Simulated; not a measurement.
# Structure of LiPF₆

LiPF₆ in the trigonal space group R3̄, with a = 4.961 Å and c = 12.706 Å. Cell and atoms were relaxed with PBEsol.

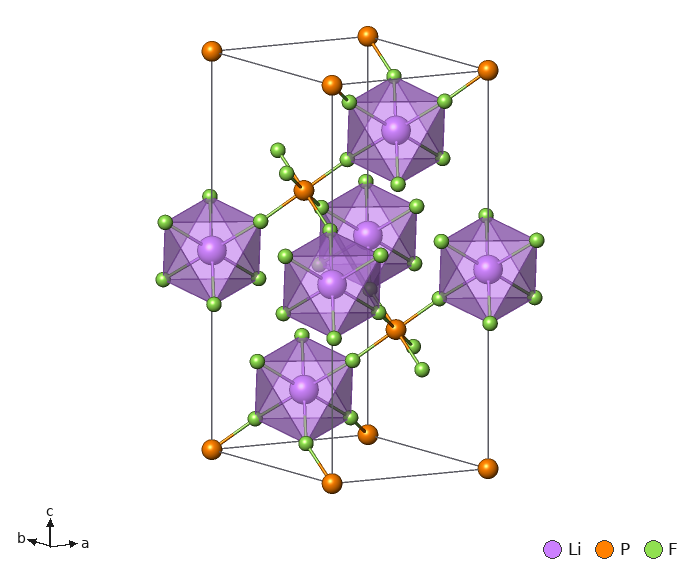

The Li atoms sit inside the shaded polyhedra. Thin lines mark the conventional cell. Atoms beyond the cell are drawn where they complete the neighbours of those inside.

Around each Li lie six F, at the corners of a regular octahedron, 2.05 Å away. Each P has six F neighbours, 1.62 Å away, at the corners of a regular octahedron. No two LiF₆ octahedra have an atom in common. No two PF₆ octahedra have an atom in common. Each F is bound to one Li and one P. The bonds link all atoms into one three-dimensional net.

With 3 formula units in a cell of 270.8 Å³ the density is 2.79 g/cm³. The run says nothing on whether this crystal structure is the stable one.

Cost of the run (cell relaxation, PBEsol, LiPF6, 8 atoms, k-mesh 7×7×7, cutoff 420 eV): 89 s of wall time on 1 thread of Arm Neoverse V1, shared host.
